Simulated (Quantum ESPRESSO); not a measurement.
# Simulated emission lines of ZrNBr monolayer

ZrNBr monolayer, with a = 3.599 Å in the plane. Computed with PBEsol in Quantum ESPRESSO (a plane-wave cutoff of 544 eV and 12 × 12 × 1 k-points). Each emission line was made from the density of states around the emitting atom, broadened by 0.8 eV (Gaussian, full width), by the core hole's lifetime and by 0.03 eV more for each eV of depth, for the lifetime of the hole that is left in the band, without transition matrix elements; energies count from the valence-band top, not from the core level.

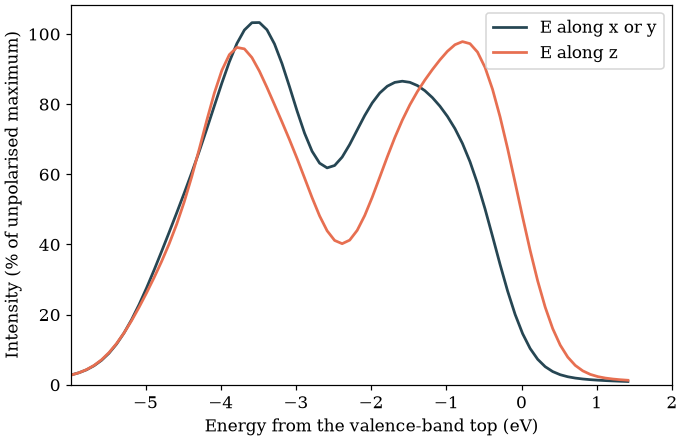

Peaks of over 60 % of a curve's maximum lie at −3.5 and −1.6 eV with E along x or y; −3.8 and −0.8 eV with E along z. The N K line shows p states of N, and light polarised along an axis picks the p orbitals that point along it. The difference between the curves is the anisotropy of these orbitals in the crystal.

Wall times in the study that this comes from, which may hold more runs than are used here (PBEsol, ZrBrN, 6 atoms, k-mesh 12×12×1, cutoff 544.2 eV), all on 4 MPI ranks of AMD EPYC 9R45 (Zen 5), shared host:

| program | run | wall time |
| --- | --- | --- |
| Quantum ESPRESSO's pw.x | SCF | 21 s |
| Quantum ESPRESSO's projwfc.x | projections | 1.4 s |

Each time is that of one step. Some steps read the files of earlier runs, which need not all be listed here.

[This study's Quantum ESPRESSO runs used version 7.5.]
